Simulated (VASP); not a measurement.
# A VASP study of Tl (LDA): structure first, properties next

Aim: relax Tl, then compute properties on the relaxed cell. The steps: full relaxation (LDA), second relaxation, single point with fields (LDA), band structure (LDA), density of states (LDA), core levels (LDA) and zone-centre phonons (LDA). The start is a computed cell from the Materials Project.

Calculated with VASP 6.6.1; LDA; plane waves and PAW (Tl_d).

### Step 1. Starting point

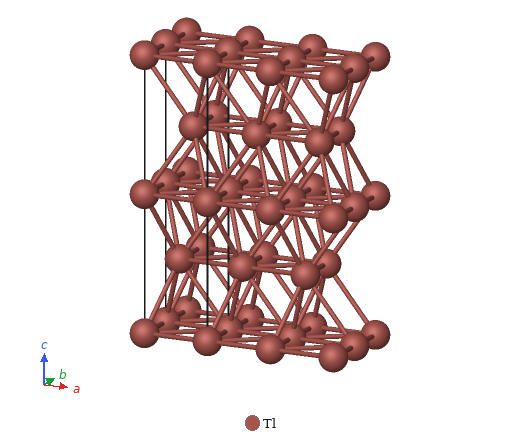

Start, viewed slightly off an axis; thallium brown. 3×2×1 cells are drawn. Some periodic images of atoms are drawn too.

### Step 2. Full relaxation (LDA)

Properties are meant for the cell that this level of theory prefers, so cell and atoms are relaxed first (ISIF = 3) until forces and stress are small; EDIFFG sets the threshold. LDA, the lowest rung, knows the local density alone.

INCAR

```
SYSTEM = Tl
PREC = Accurate
ENCUT = 400
EDIFF = 1E-06
NELM = 100
ISMEAR = -1
SIGMA = 0.05
LREAL = .FALSE.
ALGO = Normal
GGA = CA
NBANDS = 32
LORBIT = 11
LWAVE = .FALSE.
LCHARG = .FALSE.
KPAR = 2
IBRION = 2
NSW = 60
ISIF = 3
EDIFFG = -0.01
```

POSCAR

```
Tl
1.0
    3.5086375776      0.0000000000      0.0000000000
   -1.7543187888      3.0385692748      0.0000000000
    0.0000000000      0.0000000000     11.2656046300
Tl
4
Direct
    0.6666666667      0.3333333333      0.7500000000
    0.0000000000      0.0000000000      0.5000000000
    0.3333333333      0.6666666667      0.2500000000
    0.0000000000      0.0000000000      0.0000000000
```

KPOINTS

```
Automatic mesh
0
Gamma
7 7 2
0 0 0
```

PAW data sets: Tl_d (LDA family, release 64).

Started as:

```console
$ mpirun -np 2 vasp_std
```

The log of the run:

```text
[banner, memory and clock lines left out]
running    2 mpi-ranks, on    1 nodes
 distrk:  each k-point on    1 cores,    2 groups
 distr:  one band on    1 cores,    1 groups

 POSCAR found type information on POSCAR Tl
 POSCAR found :  1 types and       4 ions
 LDA part: xc-table for (Slater(with rela. corr.)+CA(PZ))
 , standard interpolation
 POSCAR, INCAR and KPOINTS ok, starting setup
 FFT: planning ... GRIDC
 FFT: planning ... GRID_SOFT
 FFT: planning ... GRID
 WAVECAR not read
 entering main loop
       N       E                     dE             d eps       ncg     rms          rms(c)
DAV:   1     0.248647432403E+03    0.24865E+03   -0.24126E+04  1040   0.123E+03
DAV:   2    -0.615381121986E+01   -0.25480E+03   -0.25060E+03  1144   0.295E+02
DAV:   3    -0.116062806175E+02   -0.54525E+01   -0.53864E+01  1184   0.378E+01
DAV:   4    -0.116434202958E+02   -0.37140E-01   -0.37136E-01  1128   0.339E+00
DAV:   5    -0.116440143128E+02   -0.59402E-03   -0.59401E-03  1200   0.418E-01    0.377E+00
DAV:   6    -0.115452328481E+02    0.98781E-01   -0.19402E-01  1088   0.271E+00    0.268E+00
DAV:   7    -0.115276756854E+02    0.17557E-01   -0.92406E-02  1064   0.182E+00    0.830E-01
DAV:   8    -0.115254736531E+02    0.22020E-02   -0.97368E-03  1080   0.620E-01    0.466E-02
DAV:   9    -0.115254801637E+02   -0.65106E-05   -0.40031E-05  1248   0.441E-02    0.161E-02
DAV:  10    -0.115254808778E+02   -0.71410E-06   -0.69004E-06  1088   0.157E-02
   1 F= -.11525481E+02 E0= -.11512686E+02  d E =-.115255E+02
 curvature:   0.00 expect dE= 0.000E+00 dE for cont linesearch  0.000E+00
 trial: gam= 0.00000 g(F)=  0.635E-47 g(S)=  0.209E+00 ort = 0.000E+00 (trialstep = 0.100E+01)
 search vector abs. value=  0.209E+00
 bond charge predicted
       N       E                     dE             d eps       ncg     rms          rms(c)
DAV:   1    -0.165664134436E+02   -0.50409E+01   -0.88682E+01  1024   0.618E+01    0.120E+01
DAV:   2    -0.121168997259E+02    0.44495E+01   -0.11574E+01  1024   0.239E+01    0.372E+00
DAV:   3    -0.116654845315E+02    0.45142E+00   -0.18820E+00  1048   0.920E+00    0.247E+00
DAV:   4    -0.116574694536E+02    0.80151E-02   -0.50929E-02  1056   0.113E+00    0.171E+00
DAV:   5    -0.116480202358E+02    0.94492E-02   -0.26303E-02  1072   0.862E-01    0.258E-01
DAV:   6    -0.116482533900E+02   -0.23315E-03   -0.12443E-03  1152   0.172E-01    0.489E-02
DAV:   7    -0.116482724371E+02   -0.19047E-04   -0.15911E-05  1104   0.267E-02    0.617E-03
DAV:   8    -0.116482732385E+02   -0.80142E-06   -0.14089E-06   672   0.799E-03
   2 F= -.11648273E+02 E0= -.11637190E+02  d E =-.122792E+00
[... from here on, the cycles between the ionic steps are left out ...]
   3 F= -.11649270E+02 E0= -.11638352E+02  d E =-.123789E+00
   4 F= -.11651503E+02 E0= -.11641710E+02  d E =-.223261E-02
   5 F= -.11657044E+02 E0= -.11649873E+02  d E =-.777419E-02
   6 F= -.11666944E+02 E0= -.11657294E+02  d E =-.176737E-01
   7 F= -.11677279E+02 E0= -.11669171E+02  d E =-.280092E-01
   8 F= -.11678413E+02 E0= -.11670221E+02  d E =-.113329E-02
   9 F= -.11679580E+02 E0= -.11671148E+02  d E =-.230038E-02
  10 F= -.11679695E+02 E0= -.11671144E+02  d E =-.241517E-02
  11 F= -.11680853E+02 E0= -.11672368E+02  d E =-.115842E-02
  12 F= -.11683450E+02 E0= -.11675178E+02  d E =-.375516E-02
  13 F= -.11684812E+02 E0= -.11676928E+02  d E =-.511729E-02
 curvature:  -0.41 expect dE=-0.112E-03 dE for cont linesearch -0.974E-04
 ZBRENT: bracketing found
 ZBRENT: interpolating
 opt :   0.9960  next Energy=   -11.684967 (dE=-0.527E-02)
 bond charge predicted
       N       E                     dE             d eps       ncg     rms          rms(c)
DAV:   1    -0.116901116614E+02   -0.52991E-02   -0.12033E-01  1072   0.230E+00    0.396E-01
DAV:   2    -0.116857287936E+02    0.43829E-02   -0.93546E-03  1056   0.644E-01    0.147E-01
DAV:   3    -0.116850176350E+02    0.71116E-03   -0.18091E-03  1080   0.287E-01    0.103E-01
DAV:   4    -0.116849426934E+02    0.74942E-04   -0.18584E-04  1080   0.899E-02    0.137E-02
DAV:   5    -0.116849380796E+02    0.46138E-05   -0.45037E-05  1048   0.440E-02    0.787E-03
DAV:   6    -0.116849380093E+02    0.70292E-07   -0.91698E-07   584   0.558E-03
  14 F= -.11684938E+02 E0= -.11676971E+02  d E =-.524348E-02
 curvature:  -0.66 expect dE=-0.167E-04 dE for cont linesearch -0.639E-05
 trial: gam=-0.04204 g(F)=  0.286E-47 g(S)=  0.255E-04 ort = 0.354E-03 (trialstep = 0.293E+00)
 search vector abs. value=  0.185E-04
 reached required accuracy - stopping structural energy minimisation
```

Wall time 51 s (2 MPI ranks of Intel Xeon 6975P-C (Granite Rapids), shared host); peak memory 0.36 GiB; 99 s of CPU time.

Lines that name or quote the potential files are left out of all logs, and their timing lines are given in words.

OUTCAR, selected parts (step 2):

```text
ion  position               nearest neighbor table
   1  0.667  0.333  0.750-   2 3.47   4 3.47   2 3.47   4 3.47   2 3.47   4 3.47
   2  0.000  0.000  0.500-   1 3.47   3 3.47   3 3.47   1 3.47   1 3.47   3 3.47
   3  0.333  0.667  0.250-   2 3.47   4 3.47   2 3.47   4 3.47   2 3.47   4 3.47
   4  0.000  0.000  0.000-   1 3.47   3 3.47   3 3.47   1 3.47   1 3.47   3 3.47

  LATTYP: Found a hexagonal cell.
 ALAT       =     3.5086375776
 C/A-ratio  =     3.2108202631

 Subroutine GETGRP returns: Found 24 space group operations
 (whereof 12 operations were pure point group operations)

The static configuration has the point symmetry D_3d.
 The point group associated with its full space group is D_6h.

 Found     16 irreducible k-points:

   k-points           NKPTS =     16   k-points in BZ     NKDIM =     16   number of bands    NBANDS=     32

   dimension x,y,z NGX =    24 NGY =   24 NGZ =   80
   dimension x,y,z NGXF=    48 NGYF=   48 NGZF=  160

   ENCUT  =  400.0 eV  29.40 Ry    5.42 a.u.   5.72  5.72 18.37*2*pi/ulx,y,z

   NELECT =      52.0000    total number of electrons

 k-points in reciprocal lattice and weights: Automatic mesh
   0.00000000  0.00000000  0.00000000       0.010
   0.14285714 -0.00000000  0.00000000       0.061
   0.28571429  0.00000000  0.00000000       0.061
   0.42857143 -0.00000000  0.00000000       0.061
   0.14285714  0.14285714  0.00000000       0.061
   0.28571429  0.14285714  0.00000000       0.122
   0.42857143  0.14285714  0.00000000       0.061
   0.28571429  0.28571429  0.00000000       0.061
   0.00000000  0.00000000  0.50000000       0.010
[...]
0.42857143  0.14285714  0.50000000       0.061
   0.28571429  0.28571429  0.50000000       0.061

 average (electrostatic) potential at core
       1 -82.9665       2 -82.9596       3 -82.9665       4 -82.9596

 E-fermi :   6.7539

 k-point     1 :       0.0000    0.0000    0.0000
  band No.  band energies     occupation
    ...
     21      -3.6582      2.00000
     22      -1.8871      2.00000
     23      -1.8742      2.00000
     24       3.1318      2.00000
     25       4.3248      2.00000
     26      12.4339      0.00000
     27      12.5278      0.00000
     28      13.0614      0.00000
     29      13.0614      0.00000
     30      14.3312      0.00000
    ...

 k-point     2 :       0.1429   -0.0000    0.0000
  band No.  band energies     occupation
    ...
     21      -3.2920      2.00000
     22      -1.4882      2.00000
     23      -1.4797      2.00000
     24       3.2795      2.00000
     25       4.8010      2.00000
     26      10.2386      0.00000
     27      11.1881      0.00000
     28      11.2678      0.00000
     29      11.8611      0.00000
     30      13.1822      0.00000
    ...

 k-point     3 :       0.2857    0.0000    0.0000
  band No.  band energies     occupation
    ...
     21      -2.1818      2.00000
     22      -0.3759      2.00000
     23      -0.3632      2.00000
     24       3.4999      2.00000
     25       6.0119      2.00000
     26       6.8734      0.16772
     27       7.9588      0.00000
     28       8.1146      0.00000
     29      10.3368      0.00000
     30      11.3747      0.00000
    ...

  Total        0.0286191      0.0286191      0.0217677      0.0000000      0.0000000      0.0000000
  in kB        0.4154151      0.4154151      0.3159651      0.0000000      0.0000000      0.0000000
  external PRESSURE =       0.3822651 kB  Pullay stress =       0.0000000 kB

  energy-cutoff  :      400.00
  volume of cell :      110.38
      direct lattice vectors                 reciprocal lattice vectors
     3.588981774 -0.000000000  0.000000000     0.278630560  0.160867429 -0.000000000
    -1.794490887  3.108149390  0.000000000     0.000000000  0.321734857 -0.000000000
     0.000000000  0.000000000  9.894896851    -0.000000000 -0.000000000  0.101062195

 POSITION                                       TOTAL-FORCE (eV/Angst)
 -----------------------------------------------------------------------------------
      1.79449      1.03605      7.42117         0.000000     -0.000000     -0.000000
      0.00000      0.00000      4.94745        -0.000000     -0.000000     -0.000000
     -0.00000      2.07210      2.47372        -0.000000      0.000000      0.000000
      0.00000     -0.00000      0.00000        -0.000000      0.000000     -0.000000
 -----------------------------------------------------------------------------------
    total drift:                               -0.000000      0.000000     -0.000000

  FREE ENERGIE OF THE ION-ELECTRON SYSTEM (eV)
  ---------------------------------------------------
  free  energy   TOTEN  =       -11.6849380093 eV

  energy  without entropy=      -11.6690030543  energy(sigma->0) =      -11.67697053

 reached required accuracy - stopping structural energy minimisation

 total charge
# of ion       s       p       d       tot
------------------------------------------
    1        1.177   0.428   9.634  11.240
    2        1.176   0.428   9.634  11.239
    3        1.177   0.428   9.634  11.240
    4        1.176   0.428   9.634  11.239
--------------------------------------------------
tot          4.706   1.713  38.538  44.957

[... 3 further parts left out ...]
```

CONTCAR:

```
Tl
   1.00000000000000
     3.5889817744730190   -0.0000000000000000    0.0000000000000000
    -1.7944908872365100    3.1081493903342250    0.0000000000000000
     0.0000000000000000    0.0000000000000000    9.8948968510122217
  Tl
     4
Direct
     0.6666666667000030    0.3333333332999970    0.7500000000000000
     0.0000000000000000    0.0000000000000000    0.5000000000000000
     0.3333333332999970    0.6666666667000030    0.2500000000000000
     0.0000000000000000    0.0000000000000000    0.0000000000000000
```

The k-mesh is coarse for a metal. After so large a change of volume the plane waves of the start cell no longer fit, so the final stress carries a basis-set error. The run keeps the 24 symmetry operations of its start, so it cannot find a distortion of lower symmetry.

The steps of the relaxation:

```
step  energy less that of the first step (eV)  largest force (eV/Å)  pressure (GPa)  volume (Å³)
   1                                   0.0000                0.0000           -3.20       120.11
   2                                  -0.1228                0.0000           -0.31       109.99
   3                                  -0.1238                0.0000            0.03       109.16
   4                                  -0.1260                0.0000            0.01       109.14
   5                                  -0.1316                0.0000            0.09       109.06
   6                                  -0.1415                0.0000            0.28       108.82
   7                                  -0.1518                0.0000            1.03       108.00
   8                                  -0.1529                0.0000            0.94       108.19
   9                                  -0.1541                0.0000            0.81       108.56
  10                                  -0.1542                0.0000            0.75       108.72
  11                                  -0.1554                0.0000            0.66       108.91
  12                                  -0.1580                0.0000            0.37       109.50
  13                                  -0.1593                0.0000           -0.11       110.68
  14                                  -0.1595                0.0000            0.04       110.38
```

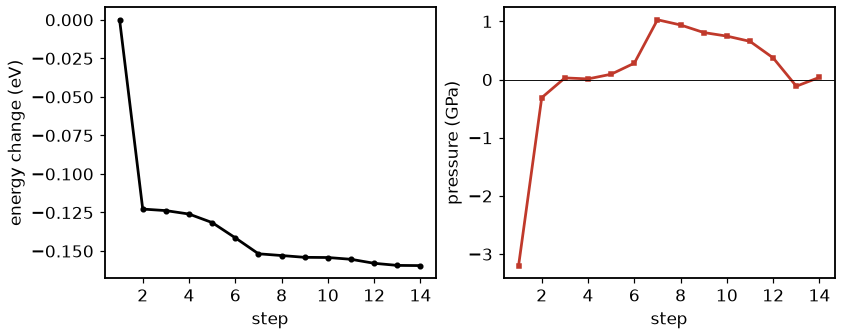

Energy and pressure along the relaxation.

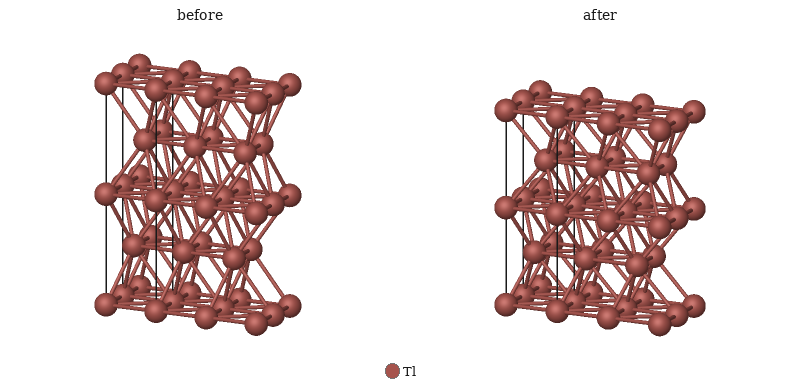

The structure before and after the relaxation, drawn at the same scale.

```
     cell as run  before  after   change
           a (Å)   3.509  3.589   +2.3 %
           b (Å)   3.509  3.589   +2.3 %
           c (Å)  11.266  9.895  -12.2 %
volume (Å³/atom)   30.03  27.59   -8.1 %
```

The relaxed structure:

```xyz
4
Lattice="3.5890 0.0000 0.0000 -1.7945 3.1081 0.0000 0.0000 0.0000 9.8949" Properties=species:S:1:pos:R:3 pbc="T T T"
Tl    1.7945    1.0360    7.4212
Tl    0.0000    0.0000    4.9474
Tl    0.0000    2.0721    2.4737
Tl    0.0000    0.0000    0.0000
```

This step gave:

* electrons: 52
* bands: 32
* irreducible k-points: 16
* symmetry operations: 24
* free energy (TOTEN): -11.68 eV
* energy at zero smearing: -11.68 eV
* Fermi energy: 6.754 eV
* pressure: 0.03823 GPa
* metallic: yes
* SCF cycles over all ionic steps: 95

It ends with forces that vanish by symmetry and a pressure of 0.04 GPa.

[end of part 1 of 4]

[Lines on the potential files, build, host, timing and source positions are cut from VASP's logs without a mark.]

[Logs are printed without paths, hosts, clocks, repeated set-up lines and the standing remarks that a program may print on its own settings, such as how far it seeks lower states.]

[Hosts, paths, dates, database ids (printed as entryN), source tags and the programs' standing remarks are cut or masked in the printed files.]

[A measured line is paired with the nearest computed mode of its activity, which favours agreement.]

[In band tables of VASP the shares of atoms and orbitals are scaled to a sum of 1 inside the atoms' spheres.]
